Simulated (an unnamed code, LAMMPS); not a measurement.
**What do other settings change for Li+ BF4- in diglyme and 1,3-dioxolane at 400 K (200 atoms)?**

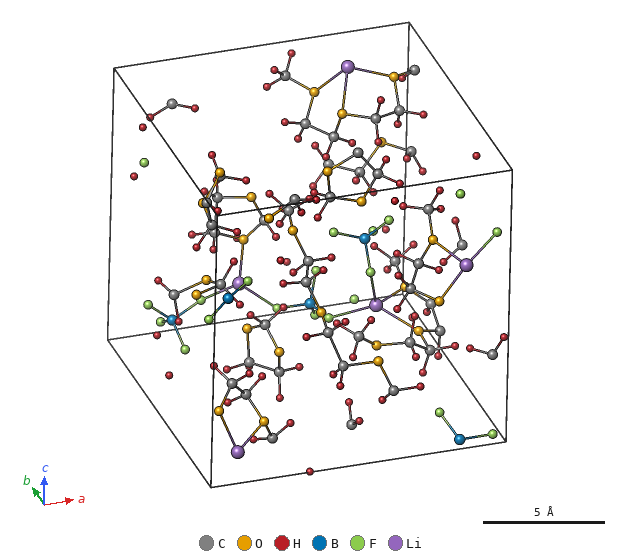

The cell (carbon grey, oxygen orange, hydrogen red, boron blue, fluorine green, lithium purple). Bonds to atoms that aren't drawn are left out. Some periodic images of atoms are drawn too.

Density of this cell: 1.14 g/cm³. The cell holds 200 atoms: 45 C, 25 O, 100 H, 5 B, 20 F and 5 Li. Its edges and angles: a = 13.001 Å, b = 13.001 Å, c = 13.001 Å, α = 90.0°, β = 90.0°, γ = 90.0°. 5 diglyme, 5 1,3-dioxolane, 5 Li+, 5 BF4- placed at random, at 1.14 g/cm³; overlaps pushed apart, then 10 ps at 550 K with stiff harmonic cages for PF6 and BF4 with UFF radii; Joung-Cheatham ions (J. Phys. Chem. B 112, 9020 (2008)); MMFF94 bonds, angles, torsions, charges and radii (Halgren, J. Comput. Chem. 17, 490 (1996)) in harmonic and 12-6 forms; charges of ions scaled by 0.8. Snapshot after 30 ps at 400 K and fixed volume.

Geometry: as built.

Reference run: Kohn-Sham DFT, PBE+D3(BJ), PAW (set soft_2), plane waves (unnamed code), cutoff 420 eV, Γ point, fixed occupations.

| Quantity | Value |
| --- | --- |
| r.m.s. force component | 1.064 eV/Å |
| pressure | 1.505 GPa |
| gap (highest filled to lowest empty level) | 4.253 eV |
| SCF cycles | 10 |
| time | 53 s on 4 threads of Arm Neoverse V1, shared host |

Variants, in no order:
A. charge +1 (smearing 0.025 eV, spin polarised)
B. functional BLYP+D3(BJ)
C. k-mesh 2×2×2

**Question.** Rank the variants by how far their forces lie from the reference's, least first.

C, A, B.

```tsv
variant	Δ force, r.m.s. (meV/Å)	share of r.m.s. force (%)
C. k-mesh 2×2×2	0.225	0.0212
A. charge +1 (smearing 0.025 eV, spin polarised)	71.8	6.75
B. functional BLYP+D3(BJ)	151	14.2
```

[Logs are printed without paths, hosts, clocks, repeated set-up lines and the standing remarks that a program may print on its own settings, such as how far it seeks lower states.]

[Hosts, paths, dates, database ids (printed as entryN), source tags and the programs' standing remarks are cut or masked in the printed files.]

[The MMFF94 radii named for the starting cell were scaled by 0.96; in molecules described by MMFF94, hydrogen bound to N, O or S took a small fixed 12-6 site in their place.]
